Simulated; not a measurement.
# Geometry relaxation of NiGe (part 1 of 2)

- system: NiGe (P6₃/mmc, 4 atoms in the cell)
- method: DFT r2SCAN, scalar-relativistic, plane waves, PAW, no spin polarisation

The structure was made by swapping elements on the sites of another compound; it need not be a known phase. It belongs to a series of runs on one base structure; here: Pt -> Ni, Sn -> Ge on all its sites, cell and atoms relaxed. Figures and captions count atoms from 1; the log counts them from 0 in places.

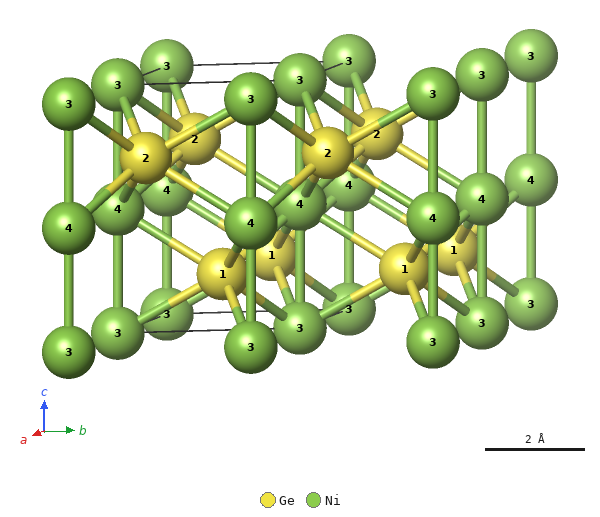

The structure as given in the input (ball-and-stick view of the cell of the calculation, repeated 2 × 2 × 1, seen slightly off an axis; atoms are numbered from 1 in the order of the input). An atom can appear more than once, as a periodic image. Near neighbours in the periodic cell (some may lie outside the picture): Ge has 6 Ni at 2.54 Å; Ni has 6 Ge at 2.54 Å and 2 Ni at 2.53 Å.

Input
```yaml
crystal:
  lattice:
    - [3.8182686202, 0.0, 0.0]
    - [-1.9091343101, 3.3067176236, 0.0]
    - [0.0, 0.0, 5.0527835571]
  atoms:
    - { symbol: Ge, position: [0.3333333333, 0.6666666667, 0.25] }
    - { symbol: Ge, position: [0.6666666667, 0.3333333333, 0.75] }
    - { symbol: Ni, position: [0.0, 0.0, 0.0] }
    - { symbol: Ni, position: [0.0, 0.0, 0.5] }
basis:
  ecutwfc: 500
kpoints:
  mp_grid: { grid: [6, 6, 4] }
hamiltonian:
  xc: r2scan
scf:
  occupations: { method: gaussian, width: 0.1 }
output:
  forces: true
  stress: true
  eigenvalues: true
relax:
  adjacent_minimum: "off"
  f_tol: 0.05
  max_steps: 60
  cell: { stress_tol: 0.5 }
```

Machine: 1 thread of Oxide Virtual Turin-like (Zen 5), 32 GiB of memory available, shared host.

Launch command:
```bash
dft run input.yaml --threads 1 --pin off --max-ram 2560MiB --backend cpu --events-out ev --progress --plain --runs-dir out
```

Log
```
Engine: dft, x86_64-unknown-linux-gnu
Pseudopotentials: kind: paw
Pseudopotential: Ge, paw, valence charge 14, recommended cutoff 500 eV (meta_gga), Ge.paw
Pseudopotential: Ni, paw, valence charge 18, recommended cutoff 500 eV (meta_gga), Ni.paw
Functional definition: r2SCAN
  parameter k0 = 0.174
  parameter k1 = 0.065
  parameter a1 = 4.9479
  exchange = r2scan_x(k0 = k0, k1 = k1, a1 = a1)
  correlation = r2scan_c
Crystal: 4 atoms, lattice volume = 63.796 Å³
Basis set: ecut = 500 eV, 1585 PW (Γ), exchange–correlation on 120×120×160 points (64 copies of the dense FFT grid, shifted against one another)
Bands: 39, of which v1, the nominal top of the filled ones, is band 32 counted from 1 (31 counted from 0)
Symmetry: 24 space group operations
Space group: P63/mmc (ITA 194), of the structure as read, at distance tolerance 4.0e-5 Å
k-points: 21 of 144
Non-local potential: Ge, projectors of the file, l = 0: 2, l = 1: 2, l = 2: 3, l = 3: 1
Non-local potential: Ni, projectors of the file, l = 0: 3, l = 1: 2, l = 2: 3, l = 3: 1
PAW form: soft (Blöchl's): semilocal exchange-correlation on the pseudo side does not see the compensation charge
PAW frozen core: Ge, regenerated for the run's functional (the file was generated under x = pbe(κ = 0.804, μ = 0.2195149727645171), c = pbe(β = 0.06672455060314922))
PAW frozen core: Ni, regenerated for the run's functional (the file was generated under x = pbe(κ = 0.804, μ = 0.2195149727645171), c = pbe(β = 0.06672455060314922))
PAW one-centre angular grid: Ge, 590 points (default); XC on 160 Gauss nodes
PAW one-centre angular grid: Ni, 590 points (default); XC on 160 Gauss nodes
Initial density: superposition of atomic densities (neutral atoms: chi_scale 0, normalization atom), corrected by the library's trained network
Initial wavefunctions: pseudopotential atomic-orbital guess
Functional: x = r2scan, c = r2scan; τ floored in thin density (d = 2e-4 eV/Å³)
SCF iter   1: F=—  HF=-20296.709355 eV  |F-HF|=—  |Δ(HF+E_count)|=         —  Δρ=1.86e-2  dr2=1.51e-1  dr2_τ=7.43e-2  ethr=1.77e-3  ⟨swp⟩=5.6  Hψ=2797  notcnv=0  defer=6
preconditioner: auto → LDOS  [insulator: Δε(μ)=0.104 eV  Ē_g=17.045 eV  σ=0.100 eV  W_gap=0.53  n_scr=22 (ndim 8)  ℏωp=32.2 eV  f_vac=0.014  D(μ)=3.14/eV (n_scr^D=22)  ε∞_Penn≈4.6  β→1.0]
SCF iter   2: F=—  HF=-20296.829600 eV  |F-HF|=—  |Δ(HF+E_count)|=   1.20e-1  Δρ=4.95e-3  dr2=1.53e-2  dr2_τ=4.29e-4  ethr=2.36e-4  ⟨swp⟩=2.0  Hψ=1687  notcnv=0  defer=40
SCF iter   3: F=—  HF=-20296.824059 eV  |F-HF|=—  |Δ(HF+E_count)|=   5.54e-3  Δρ=5.80e-3  dr2=1.38e-2  dr2_τ=5.09e-5  ethr=2.39e-5  ⟨swp⟩=2.0  Hψ=1496  notcnv=0  defer=40
SCF iter   4: F=—  HF=-20296.819798 eV  |F-HF|=—  |Δ(HF+E_count)|=   4.26e-3  Δρ=1.45e-3  dr2=6.96e-4  dr2_τ=5.28e-6  ethr=2.16e-5  ⟨swp⟩=2.0  Hψ=1300  notcnv=0  defer=40
SCF iter   5: F=—  HF=-20296.819857 eV  |F-HF|=—  |Δ(HF+E_count)|=   5.96e-5  Δρ=1.15e-3  dr2=5.48e-4  dr2_τ=2.00e-6  ethr=1.09e-6  ⟨swp⟩=2.0  Hψ=1346  notcnv=0  defer=40
SCF iter   6: F=—  HF=-20296.819796 eV  |F-HF|=—  |Δ(HF+E_count)|=   6.17e-5  Δρ=4.63e-4  dr2=8.12e-5  dr2_τ=9.94e-7  ethr=8.56e-7  ⟨swp⟩=1.0  Hψ=779  notcnv=0  defer=40
SCF iter   7: F=—  HF=-20296.819800 eV  |F-HF|=—  |Δ(HF+E_count)|=   4.71e-6  Δρ=1.89e-4  dr2=1.34e-5  dr2_τ=1.12e-7  ethr=1.27e-7  ⟨swp⟩=1.3  Hψ=786  notcnv=0  defer=40
SCF iter   8: F=—  HF=-20296.819799 eV  |F-HF|=—  |Δ(HF+E_count)|=   1.01e-6  Δρ=1.78e-5  dr2=1.12e-7  dr2_τ=3.66e-9  ethr=2.10e-8  ⟨swp⟩=2.0  Hψ=985  notcnv=0  defer=40
SCF iter   9: F=-20296.819799 eV  HF=-20296.819799 eV  |F-HF|=1.42e-9  |Δ(HF+E_count)|=   2.08e-8  Δρ=2.65e-6  dr2=3.23e-9  dr2_τ=2.72e-11  ethr=1.56e-10  ⟨swp⟩=9.3  Hψ=3689  notcnv=0
SCF 1 converged in 9 iterations: F = -20296.819799 eV  dr2 = 3.23e-9
  greatest PAW one-centre occupation: 1.001 electrons in one spin orbital (limit 2), on the Ni atom at site 2 (counted from 0), in its partial waves of l = 1
relax step   1: F+E_penalty+E_count = -20296.81979932 eV  Δ(F+E_penalty+E_count) = +0.000e0 eV  max|allowed force component| = 1.301e-17 eV/Å  Δτ_max = 0.0000 Å  P = -15.994 GPa  Ω = 63.796 Å³  (9 SCF iters, dr2 threshold 1.00e-7 eV, accepted)
Crystal: 4 atoms, lattice volume = 56.577 Å³
Basis set: ecut = 500 eV, 1421 PW (Γ), exchange–correlation on 120×120×160 points (64 copies of the dense FFT grid, shifted against one another)
Initial density: handed on by an earlier stage of this run
Initial wavefunctions: those handed on with the density
iter 1 solved again at ethr=1.19e-4 eV; its pass at ethr=3.10e-3 eV (dr2=7.63e-2 eV) is discarded
SCF iter   1: F=—  HF=-20296.871622 eV  |F-HF|=—  |Δ(HF+E_count)|=         —  Δρ=8.76e-3  dr2=7.63e-2  dr2_τ=2.95e-1  ethr=1.19e-4  ⟨swp⟩=1.7  Hψ=4294  notcnv=0
preconditioner: auto → Resta (q_TF=auto, 2.785 Å⁻¹)  ε∞=4.8  [insulator: Δε(μ)=0.142 eV  Ē_g=17.618 eV  σ=0.100 eV  W_gap=0.51  n_scr=22 (ndim 8)  ℏωp=34.2 eV  f_vac=0.001  D(μ)=1.69/eV (n_scr^D=8)  ε∞_Penn≈4.8]
SCF iter   2: F=—  HF=-20297.321553 eV  |F-HF|=—  |Δ(HF+E_count)|=   4.50e-1  Δρ=1.06e-2  dr2=3.18e-2  dr2_τ=4.75e-4  ethr=1.19e-4  ⟨swp⟩=3.0  Hψ=1717  notcnv=0
SCF iter   3: F=—  HF=-20297.321725 eV  |F-HF|=—  |Δ(HF+E_count)|=   1.73e-4  Δρ=6.05e-3  dr2=2.38e-2  dr2_τ=1.29e-4  ethr=4.97e-5  ⟨swp⟩=2.0  Hψ=1203  notcnv=0  defer=2
SCF iter   4: F=—  HF=-20297.319694 eV  |F-HF|=—  |Δ(HF+E_count)|=   2.03e-3  Δρ=1.89e-3  dr2=1.63e-3  dr2_τ=2.90e-5  ethr=3.72e-5  ⟨swp⟩=1.7  Hψ=965  notcnv=0  defer=2
SCF iter   5: F=—  HF=-20297.320012 eV  |F-HF|=—  |Δ(HF+E_count)|=   3.17e-4  Δρ=8.13e-4  dr2=2.81e-4  dr2_τ=2.63e-6  ethr=2.54e-6  ⟨swp⟩=2.1  Hψ=1218  notcnv=0  defer=2
SCF iter   6: F=—  HF=-20297.320015 eV  |F-HF|=—  |Δ(HF+E_count)|=   3.37e-6  Δρ=3.97e-4  dr2=5.23e-5  dr2_τ=1.71e-7  ethr=4.39e-7  ⟨swp⟩=2.0  Hψ=1272  notcnv=0  defer=2
SCF iter   7: F=—  HF=-20297.320019 eV  |F-HF|=—  |Δ(HF+E_count)|=   3.65e-6  Δρ=3.59e-4  dr2=4.30e-5  dr2_τ=1.42e-7  ethr=8.18e-8  ⟨swp⟩=1.2  Hψ=802  notcnv=0  defer=2
SCF iter   8: F=—  HF=-20297.320016 eV  |F-HF|=—  |Δ(HF+E_count)|=   3.01e-6  Δρ=7.44e-5  dr2=1.66e-6  dr2_τ=1.48e-8  ethr=6.71e-8  ⟨swp⟩=1.4  Hψ=817  notcnv=0  defer=2
SCF iter   9: F=—  HF=-20297.320015 eV  |F-HF|=—  |Δ(HF+E_count)|=   2.04e-7  Δρ=3.77e-5  dr2=4.22e-7  dr2_τ=4.39e-9  ethr=6.25e-10  ⟨swp⟩=8.1  Hψ=4037  notcnv=0
SCF iter  10: F=-20297.320015 eV  HF=-20297.320015 eV  |F-HF|=9.68e-9  |Δ(HF+E_count)|=   3.87e-8  Δρ=9.18e-6  dr2=2.71e-8  dr2_τ=3.49e-10  ethr=6.25e-10  ⟨swp⟩=5.0  Hψ=3388  notcnv=0
SCF 2 converged in 10 iterations: F = -20297.320015 eV  dr2 = 2.71e-8
  greatest PAW one-centre occupation: 1.001 electrons in one spin orbital (limit 2), on the Ni atom at site 3 (counted from 0), in its partial waves of l = 1
relax step   2: F+E_penalty+E_count = -20297.32001540 eV  Δ(F+E_penalty+E_count) = -5.002e-1 eV  max|allowed force component| = 8.095e-18 eV/Å  Δτ_max = 0.0000 Å  P = -4.056 GPa  Ω = 56.577 Å³  energy of the carried Pulay correction = +5.372e-3 eV  (10 SCF iters, dr2 threshold 4.00e-7 eV, accepted)
Crystal: 4 atoms, lattice volume = 54.437 Å³
Basis set: ecut = 500 eV, 1397 PW (Γ), exchange–correlation on 120×120×160 points (64 copies of the dense FFT grid, shifted against one another)
iter 1 solved again at ethr=9.25e-6 eV; its pass at ethr=3.10e-3 eV (dr2=5.92e-3 eV) is discarded
SCF iter   1: F=—  HF=-20297.285001 eV  |F-HF|=—  |Δ(HF+E_count)|=         —  Δρ=2.74e-3  dr2=5.95e-3  dr2_τ=3.37e-2  ethr=9.25e-6  ⟨swp⟩=2.0  Hψ=4311  notcnv=0
preconditioner: auto → Resta (q_TF=auto, 2.803 Å⁻¹)  ε∞=4.8  [insulator: Δε(μ)=0.130 eV  Ē_g=17.877 eV  σ=0.100 eV  W_gap=0.57  n_scr=22 (ndim 8)  ℏωp=34.9 eV  f_vac=0.003  D(μ)=1.36/eV (n_scr^D=8)  ε∞_Penn≈4.8]
SCF iter   2: F=—  HF=-20297.340607 eV  |F-HF|=—  |Δ(HF+E_count)|=   5.56e-2  Δρ=1.52e-3  dr2=1.01e-3  dr2_τ=2.71e-5  ethr=9.25e-6  ⟨swp⟩=2.0  Hψ=1638  notcnv=0
SCF iter   3: F=—  HF=-20297.340848 eV  |F-HF|=—  |Δ(HF+E_count)|=   2.41e-4  Δρ=1.33e-3  dr2=9.96e-4  dr2_τ=8.43e-6  ethr=1.57e-6  ⟨swp⟩=2.5  Hψ=1319  notcnv=0
SCF iter   4: F=—  HF=-20297.340835 eV  |F-HF|=—  |Δ(HF+E_count)|=   1.38e-5  Δρ=1.47e-3  dr2=7.06e-4  dr2_τ=2.18e-6  ethr=1.56e-6  ⟨swp⟩=2.0  Hψ=1044  notcnv=0
SCF iter   5: F=—  HF=-20297.340797 eV  |F-HF|=—  |Δ(HF+E_count)|=   3.79e-5  Δρ=7.16e-4  dr2=1.79e-4  dr2_τ=1.25e-6  ethr=1.10e-6  ⟨swp⟩=1.0  Hψ=820  notcnv=0
SCF iter   6: F=—  HF=-20297.340778 eV  |F-HF|=—  |Δ(HF+E_count)|=   1.88e-5  Δρ=7.10e-5  dr2=1.84e-6  dr2_τ=3.38e-8  ethr=2.80e-7  ⟨swp⟩=2.3  Hψ=1105  notcnv=0
SCF iter   7: F=—  HF=-20297.340777 eV  |F-HF|=—  |Δ(HF+E_count)|=   5.31e-7  Δρ=7.58e-5  dr2=1.85e-6  dr2_τ=7.72e-9  ethr=6.25e-10  ⟨swp⟩=7.6  Hψ=4403  notcnv=0
SCF iter   8: F=—  HF=-20297.340777 eV  |F-HF|=—  |Δ(HF+E_count)|=   7.42e-8  Δρ=5.10e-5  dr2=8.39e-7  dr2_τ=2.78e-9  ethr=2.87e-9  ⟨swp⟩=1.0  Hψ=819  notcnv=0
SCF iter   9: F=-20297.340777 eV  HF=-20297.340777 eV  |F-HF|=8.20e-8  |Δ(HF+E_count)|=   6.53e-8  Δρ=1.94e-5  dr2=1.13e-7  dr2_τ=5.72e-10  ethr=6.25e-10  ⟨swp⟩=5.4  Hψ=3470  notcnv=0
SCF 3 converged in 9 iterations: F = -20297.340777 eV  dr2 = 1.13e-7
relax step   3: F+E_penalty+E_count = -20297.34077725 eV  Δ(F+E_penalty+E_count) = -2.076e-2 eV  max|allowed force component| = 6.014e-17 eV/Å  Δτ_max = 0.0000 Å  P = +1.615 GPa  Ω = 54.437 Å³  energy of the carried Pulay correction = +7.098e-3 eV  (9 SCF iters, dr2 threshold 4.00e-7 eV, accepted)
Crystal: 4 atoms, lattice volume = 54.995 Å³
iter 1 solved again at ethr=8.64e-7 eV; its pass at ethr=3.10e-3 eV (dr2=5.53e-4 eV) is discarded
SCF iter   1: F=—  HF=-20297.339109 eV  |F-HF|=—  |Δ(HF+E_count)|=         —  Δρ=7.57e-4  dr2=4.12e-4  dr2_τ=2.35e-3  ethr=8.64e-7  ⟨swp⟩=3.1  Hψ=3698  notcnv=0
preconditioner: auto → Resta (q_TF=auto, 2.798 Å⁻¹)  ε∞=4.8  [insulator: Δε(μ)=0.123 eV  Ē_g=17.820 eV  σ=0.100 eV  W_gap=0.55  n_scr=22 (ndim 8)  ℏωp=34.7 eV  f_vac=0.006  D(μ)=1.39/eV (n_scr^D=8)  ε∞_Penn≈4.8]
SCF iter   2: F=—  HF=-20297.343108 eV  |F-HF|=—  |Δ(HF+E_count)|=   4.00e-3  Δρ=4.06e-4  dr2=1.41e-4  dr2_τ=1.57e-6  ethr=6.43e-7  ⟨swp⟩=2.0  Hψ=1490  notcnv=0
SCF iter   3: F=—  HF=-20297.343200 eV  |F-HF|=—  |Δ(HF+E_count)|=   9.11e-5  Δρ=1.45e-3  dr2=6.93e-4  dr2_τ=1.86e-6  ethr=2.21e-7  ⟨swp⟩=2.0  Hψ=1433  notcnv=0  recentre
SCF iter   4: F=—  HF=-20297.343114 eV  |F-HF|=—  |Δ(HF+E_count)|=   8.56e-5  Δρ=2.94e-4  dr2=2.78e-5  dr2_τ=2.19e-7  ethr=2.21e-7  ⟨swp⟩=2.1  Hψ=1157  notcnv=0
SCF iter   5: F=—  HF=-20297.343115 eV  |F-HF|=—  |Δ(HF+E_count)|=   6.96e-7  Δρ=9.02e-5  dr2=3.58e-6  dr2_τ=1.06e-8  ethr=4.34e-8  ⟨swp⟩=2.1  Hψ=1130  notcnv=0
SCF iter   6: F=—  HF=-20297.343115 eV  |F-HF|=—  |Δ(HF+E_count)|=   1.38e-7  Δρ=6.96e-5  dr2=1.49e-6  dr2_τ=3.03e-9  ethr=5.60e-9  ⟨swp⟩=2.0  Hψ=1395  notcnv=0
SCF iter   7: F=—  HF=-20297.343115 eV  |F-HF|=—  |Δ(HF+E_count)|=   1.11e-8  Δρ=6.08e-5  dr2=1.16e-6  dr2_τ=4.93e-9  ethr=2.34e-9  ⟨swp⟩=1.1  Hψ=822  notcnv=0
SCF iter   8: F=-20297.343114 eV  HF=-20297.343114 eV  |F-HF|=1.85e-7  |Δ(HF+E_count)|=   8.55e-8  Δρ=2.84e-5  dr2=2.37e-7  dr2_τ=8.18e-10  ethr=6.25e-10  ⟨swp⟩=3.8  Hψ=3176  notcnv=0
SCF 4 converged in 8 iterations: F = -20297.343114 eV  dr2 = 2.37e-7
relax step   4: F+E_penalty+E_count = -20297.34311425 eV  Δ(F+E_penalty+E_count) = -2.337e-3 eV  max|allowed force component| = 2.637e-16 eV/Å  Δτ_max = 0.0000 Å  P = -0.003 GPa  Ω = 54.995 Å³  energy of the carried Pulay correction = +6.645e-3 eV  (8 SCF iters, dr2 threshold 4.00e-7 eV, accepted)
Basis set: ecut = 500 eV, 1397 PW (Γ), exchange–correlation on 108×108×144 points (64 copies of the dense FFT grid, shifted against one another)
Initial wavefunctions: pseudopotential atomic-orbital guess (no wavefunctions were taken with the density)
iter 1 solved again at ethr=5.56e-8 eV; its pass at ethr=3.10e-3 eV (dr2=3.56e-5 eV) is discarded
```

The r2SCAN cell relaxation behind this (4 atoms in its input) took 37 s of wall time on one thread of virtual AMD Turin (Zen 5). The machine was shared, so the time is rough. The program was a development build.
